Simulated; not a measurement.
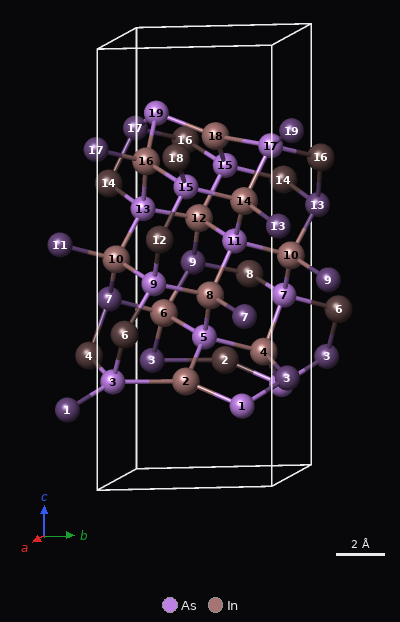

**Figure 1.** The structure (ball-and-stick view of the cell of the calculation, with the vacuum cut short, seen slightly off an axis; neighbours outside the cell are drawn fainter; atoms are numbered from 1 in the order of the input). An atom can appear more than once, as a periodic image. Near neighbours in the periodic cell (some may lie outside the picture): As has 1 As at 2.56 to 2.57 Å and 2 In at 2.70 to 2.78 Å; In has 3 As at 2.70 to 3.16 Å; As has 1 As at 2.56 to 2.57 Å and 3 In at 2.64 to 3.16 Å; In has 4 As at 2.60 to 2.78 Å; As has 4 In at 2.60 to 2.76 Å.

Run report: In$_{9}$As$_{10}$, single-point calculation (part 1 of 2)

In$_{9}$As$_{10}$ (slab, 19 atoms in the cell), computed with DFT, PBEsol, plane waves, PAW, no spin polarisation.

The structure derives from an entry of the Crystallography Open Database. Figures and captions count atoms from 1; the log counts them from 0 in places.

### Output
```
Engine: dft, x86_64-unknown-linux-gnu
Pseudopotentials: kind: paw
Pseudopotential: As, paw, valence charge 15, recommended cutoff 420 eV (normal), As.paw
Pseudopotential: In, paw, valence charge 13, recommended cutoff 420 eV (normal), In.paw
Functional definition: PBEsol
  exchange = pbesol_x
  correlation = pbesol_c
Crystal: 19 atoms, lattice volume = 1129.034 Å³
Basis set: ecut = 420 eV, 22071 PW (Γ), exchange–correlation on 180×200×768 points (64 copies of the dense FFT grid, shifted against one another)
Bands: 161, of which v1, the nominal top of the filled ones, is band 134 counted from 1 (133 counted from 0)
Symmetry: 1 space group operations
Space group: P1 (ITA 1), of the structure as read, at distance tolerance 1.0e-4 Å
k-points: 16 of 30 (time reversal used)
Non-local potential: As, projectors of the file, l = 0: 2, l = 1: 2, l = 2: 3, l = 3: 1
Non-local potential: In, projectors of the file, l = 0: 2, l = 1: 2, l = 2: 2, l = 3: 2
PAW form: soft (Blöchl's): semilocal exchange-correlation on the pseudo side does not see the compensation charge
PAW frozen core: As, regenerated for the run's functional, and the local potential with it (the file was generated under x = pbe(κ = 0.804, μ = 0.2195149727645171), c = pbe(β = 0.06672455060314922))
PAW frozen core: In, regenerated for the run's functional, and the local potential with it (the file was generated under x = pbe(κ = 0.804, μ = 0.2195149727645171), c = pbe(β = 0.06672455060314922))
PAW one-centre angular grid: As, 590 points (default); XC on 64 Gauss nodes
PAW one-centre angular grid: In, 590 points (default); XC on 64 Gauss nodes
Initial density: superposition of atomic densities (neutral atoms: chi_scale 0, normalization atom), corrected by the library's trained network
Initial wavefunctions: pseudopotential atomic-orbital guess
Functional: x = pbesol(κ = 0.804, μ = 0.12345679012345678), c = pbesol(β = 0.046)
SCF iter   1: F=—  HF=-97858.102818 eV  |F-HF|=—  |Δ(HF+E_count)|=         —  Δρ=3.10e-3  dr2=1.79e-1  ethr=1.77e-3  p=0.001 e·Å  D=1.07e-4 V/Å  ΔV_dip=-0.00 eV  dr2_dipole=2.44e-4  V_vac-E_F(+/−)=4.91/4.91 eV  ⟨swp⟩=6.5  Hψ=10598  notcnv=0  defer=59
efield: sawtooth ramp at fractional position 0.9800 (placed from the atoms, in the widest stretch of the axis that holds none; the zero of the levels goes with the place), width 0.0400; the density the first Hamiltonian is built on has a dipole p = 0.001 e·Å; the dipole correction subtracts the counter field D = 1.07e-4 V/Å, which shifts the + side's vacuum level by -0.00 eV against the − side's; the planar-averaged density in the ramp window peaks in size at 9.5e-7 e/Å³
preconditioner: auto → LDOS  [metal: Δε(μ)=0.075 eV  Ē_g=13.105 eV  σ=0.100 eV  W_gap=0.39  n_scr=184 (ndim 8)  ℏωp=14.3 eV  f_vac=0.507  D(μ)=5.24/eV (n_scr^D=6)  β→1.0]
SCF iter   2: F=—  HF=-97858.084651 eV  |F-HF|=—  |Δ(HF+E_count)|=   1.82e-2  Δρ=2.24e-3  dr2=1.05e-1  ethr=6.69e-5  p=-0.001 e·Å  D=-9.65e-5 V/Å  ΔV_dip=0.00 eV  dr2_dipole=6.26e-6  V_vac-E_F(+/−)=4.86/4.86 eV  ⟨swp⟩=2.0  Hψ=5220  notcnv=0  defer=332
SCF iter   3: F=—  HF=-97858.050761 eV  |F-HF|=—  |Δ(HF+E_count)|=   3.39e-2  Δρ=4.21e-4  dr2=6.10e-3  ethr=3.93e-5  p=-0.000 e·Å  D=-4.43e-5 V/Å  ΔV_dip=0.00 eV  dr2_dipole=1.31e-6  V_vac-E_F(+/−)=4.87/4.87 eV  ⟨swp⟩=2.2  Hψ=4057  notcnv=0  defer=332
SCF iter   4: F=—  HF=-97858.049366 eV  |F-HF|=—  |Δ(HF+E_count)|=   1.39e-3  Δρ=1.57e-4  dr2=9.13e-4  ethr=2.29e-6  p=-0.000 e·Å  D=-6.55e-5 V/Å  ΔV_dip=0.00 eV  dr2_dipole=3.92e-6  V_vac-E_F(+/−)=4.87/4.86 eV  ⟨swp⟩=2.0  Hψ=4128  notcnv=0  defer=332
SCF iter   5: F=—  HF=-97858.049308 eV  |F-HF|=—  |Δ(HF+E_count)|=   5.86e-5  Δρ=6.12e-5  dr2=8.91e-5  ethr=3.42e-7  p=-0.000 e·Å  D=-6.74e-5 V/Å  ΔV_dip=0.00 eV  dr2_dipole=4.99e-7  V_vac-E_F(+/−)=4.86/4.86 eV  ⟨swp⟩=2.1  Hψ=3543  notcnv=0  defer=332
SCF iter   6: F=—  HF=-97858.049483 eV  |F-HF|=—  |Δ(HF+E_count)|=   1.75e-4  Δρ=2.42e-5  dr2=1.13e-5  ethr=3.34e-8  p=-0.000 e·Å  D=-6.72e-5 V/Å  ΔV_dip=0.00 eV  dr2_dipole=6.12e-8  V_vac-E_F(+/−)=4.87/4.86 eV  ⟨swp⟩=2.0  Hψ=4459  notcnv=0  defer=287
SCF iter   7: F=—  HF=-97858.049486 eV  |F-HF|=—  |Δ(HF+E_count)|=   3.18e-6  Δρ=9.23e-6  dr2=1.74e-6  ethr=4.24e-9  p=-0.000 e·Å  D=-6.63e-5 V/Å  ΔV_dip=0.00 eV  dr2_dipole=2.78e-9  V_vac-E_F(+/−)=4.87/4.86 eV  ⟨swp⟩=2.0  Hψ=3548  notcnv=0  defer=287
SCF iter   8: F=—  HF=-97858.049486 eV  |F-HF|=—  |Δ(HF+E_count)|=   2.61e-7  Δρ=2.95e-6  dr2=1.92e-7  ethr=6.51e-10  p=-0.000 e·Å  D=-6.32e-5 V/Å  ΔV_dip=0.00 eV  dr2_dipole=1.52e-10  V_vac-E_F(+/−)=4.87/4.86 eV  ⟨swp⟩=2.0  Hψ=3584  notcnv=0  defer=287
SCF iter   9: F=-97858.049486 eV  HF=-97858.049486 eV  |F-HF|=4.42e-9  |Δ(HF+E_count)|=   9.96e-8  Δρ=1.14e-6  dr2=3.39e-8  ethr=3.75e-11  p=-0.000 e·Å  D=-6.27e-5 V/Å  ΔV_dip=0.00 eV  dr2_dipole=2.07e-10  V_vac-E_F(+/−)=4.87/4.86 eV  ⟨swp⟩=13.8  Hψ=11968  notcnv=0
SCF 1 converged in 9 iterations: F = -97858.049486 eV  dr2 = 3.39e-8
  greatest PAW one-centre occupation: 0.999 electrons in one spin orbital (limit 2), on the As atom at site 0 (counted from 0), in its partial waves of l = 2
SCF converged after 9 iterations
Free energy (F): -97858.049486 eV
Harris-Foulkes:  -97858.049486 eV  (|F-HF|=4.42e-9)
Internal energy: -97858.023350 eV  (E = F + TS)
E sigma→0 (E₀):  -97858.036418 eV
Entropy (-TS):   -0.026136 eV (-1.376 meV/atom)
Fermi energy:    0.960921 eV
Dipole field:    D = -0.000055 V/Å  (p = -0.000340 e·Å, saw-weighted, corrected)
Work function:   Φ+ = 4.8665 eV   Φ− = 4.8651 eV
Levels:          The Fermi level and band energies are counted from a zero that moves with the ramp; work functions are not
--- Per-component energies (eV) ---
  E_band       = -4880.814938
  E_kinetic    = 3205.031678
  E_local      = -229786.605670  (includes V_loc(G=0)·N_el)
  E_nonlocal   = -3369.827665
  E_hartree    = 113578.373027
  E_xc         = -2697.810234
  E_vxc        = -1677.212058  (∫ρ·V_xc dr)
  E_paw        = -54682.748274  (= ΣΔE_a)
  E_vpaw       = -408.961737  (= ΣTr[D̂ρ^β])
  E_aug_tail   = 0.000307  (compensation charges beyond the density's cutoff)
  E_efield     = 0.000000  (sawtooth field / dipole correction)
  E_vefield    = -0.000019  (∫n·V_field dr)
  E_ewald      = 75883.776072
  E_core_change = 11.787409  (= ΣΔE_core)
  E_smearing   = -0.026136  (= −TS)
  E_closure    = 0.000000  (closes the sum)
  Σ components = -97858.049486   (vs F -97858.049486, Δ=0.00e0)
--- Forces (eV/Å), atoms counted from 1 ---
  atom   1  As     0.00114880     0.00379682     0.00340763
  atom   2  In    -0.00461568     0.00614492     0.00738806
  atom   3  As    -0.00024355    -0.00088808     0.00107882
  atom   4  In     0.00043093     0.00469055    -0.00976159
  atom   5  As     0.00676941    -0.00122512    -0.00200263
  atom   6  In     0.00057802    -0.00179169    -0.00485063
  atom   7  As    -0.00145077     0.00235554    -0.00023924
  atom   8  In    -0.00624805    -0.00259568     0.00294600
  atom   9  As     0.00298910     0.00200598    -0.00058562
  atom  10  In     0.00110508     0.00018966    -0.00004677
  atom  11  As     0.00312374    -0.00222076     0.00065328
  atom  12  In    -0.00597654     0.00238662    -0.00356435
  atom  13  As    -0.00121069    -0.00230853     0.00048291
  atom  14  In     0.00029025     0.00176012     0.00490368
  atom  15  As     0.00931940     0.00105173     0.00334042
  atom  16  In     0.00048719    -0.00509175     0.00930592
  atom  17  As    -0.00045084     0.00090478    -0.00098075
  atom  18  In    -0.00774383    -0.00392849    -0.00855363
  atom  19  As     0.00171958    -0.00523620    -0.00292485
  max |Σ_I F_I| component: 2.15e-5 eV/Å
--- Band table (eV; the first three rows and the last of 16) ---
  k-point 0: bands = ["-34.2516", "-34.2497", "-34.2233", "-34.2210", "-34.2036", "-34.2006", "-34.1617", "-34.1605", "-34.1549", "-34.1521", "-34.1500", "-34.1481", "-34.1378", "-34.1343", "-34.1330", "-34.1297", "-34.0757", "-34.0748", "-34.0727", "-34.0719", "-34.0667", "-34.0656", "-34.0649", "-34.0640", "-34.0608", "-34.0589", "-34.0580", "-34.0579", "-34.0552", "-34.0538", "-34.0537", "-34.0523", "-34.0493", "-34.0486", "-34.0435", "-34.0418", "-34.0309", "-34.0304", "-34.0261", "-34.0252",
      "-33.9662", "-33.9649", "-33.9634", "-33.9619", "-33.9609", "-33.9600", "-33.9562", "-33.9553", "-33.9523", "-33.9514", "-13.4669", "-13.4626", "-13.4571", "-13.4395", "-13.4336", "-13.4310", "-13.4147", "-13.3833", "-13.3798", "-13.3772", "-13.3731", "-13.3386", "-13.3179", "-13.3005", "-13.2973", "-13.2946", "-13.2771", "-13.2640", "-13.2449", "-13.2415", "-13.2373", "-13.2354", "-13.2330", "-13.2220", "-13.2205", "-13.2144", "-13.2104", "-13.1895", "-13.1882", "-13.1806",
      "-13.1704", "-13.1623", "-13.1601", "-13.1588", "-13.1511", "-13.1450", "-13.1376", "-13.1359", "-13.1314", "-13.1077", "-13.1071", "-13.0941", "-13.0917", "-13.0878", "-13.0853", "-10.6447", "-10.3812", "-9.9895", "-9.4148", "-8.9918", "-8.9178", "-8.8710", "-8.8278", "-7.9846", "-7.9708", "-4.6287", "-4.5032", "-4.4851", "-4.3631", "-4.1281", "-3.6958", "-3.6713", "-3.1958", "-2.2195", "-2.0711", "-1.8401", "-1.8354", "-1.8034", "-1.7531", "-1.4033",
      "-1.3113", "-1.1057", "-0.9974", "-0.9817", "-0.5399", "-0.5039", "-0.3466", "-0.0973", "-0.0866", "0.2765", "0.2946", "0.3648", "0.8221", "1.0754", "2.0108", "2.2086", "2.4355", "2.6057", "2.7340", "3.0345", "3.4564", "3.4932", "3.8430", "4.0476", "4.1458", "4.2472", "4.3811", "4.3890", "4.6888", "5.0300", "5.0995", "5.1873", "5.1948", "5.4426", "5.5610", "5.5899", "5.6146", "5.7619", "5.7867", "6.0777",
      "6.1387"]
```

The run behind this (19 atoms in its input) took 81 s of wall time on 4 threads of Intel Xeon Platinum 8259CL (Skylake/Cascade Lake), with a peak memory of 5.1 GiB. Command: `dft run input.yaml --threads 4 --pin off --max-ram 10240MiB --backend cpu --events-out ev --progress --plain --runs-dir out`. The host was shared with other jobs. The program was a development build.
